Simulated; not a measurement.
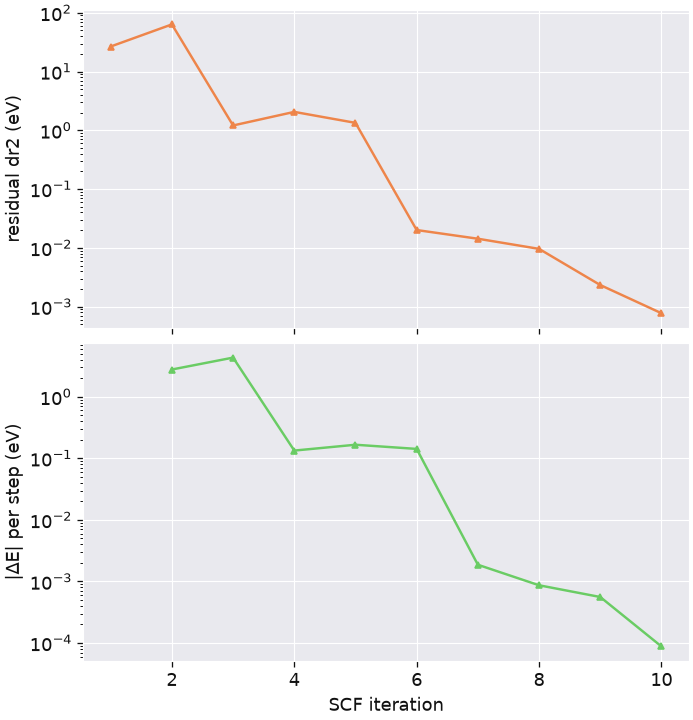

The plot shows the SCF iterations of a calculation: density residual dr2, step-to-step change of the Harris–Foulkes energy.

SmGaC (3 atoms in the cell), run with an electronic-structure code.

```
crystal:
  lattice:
    - [3.5679568966, 0.0, 0.0]
    - [-1.7839784483, 3.0899413121, 0.0]
    - [0.0, 0.0, 4.3193261935]
  atoms:
    - { symbol: Sm, position: [0.3333333333, 0.6666666667, 0.0] }
    - { symbol: Ga, position: [0.0, 0.0, 0.5] }
    - { symbol: C, position: [0.6666666667, 0.3333333333, 0.5] }
basis:
  ecutwfc: 690
kpoints:
  mp_grid: { grid: [18, 18, 12] }
hamiltonian:
  xc: pbe
  pseudopotentials: { kind: paw_fr }
scf:
  occupations: { method: gaussian, width: 0.1 }
  algorithm: density_mixing
output:
  forces: true
  eigenvalues: true
  stress: true
magnetization:
  noncollinear: true
  spin_orbit: true
```

Launched with:
```bash
dft run input.yaml --threads 1 --pin off --max-ram 2560MiB --backend cpu --events-out ev --progress --plain --runs-dir out
```

**Was self-consistency reached?**

It was still iterating, at step 10, when the time limit ended it. The residual is still falling at the last step (down to 8 × 10⁻⁴).

**Read the residual at the first and at the last step drawn.**

It starts near 30 and ends near 8 × 10⁻⁴ eV.

Run time: the run behind this (3 atoms in its input) was stopped at its time limit after 3.9 min of wall time on one thread of Arm Neoverse V2, with a peak memory of 2 GiB. The host was shared with other jobs. The program was a development build.
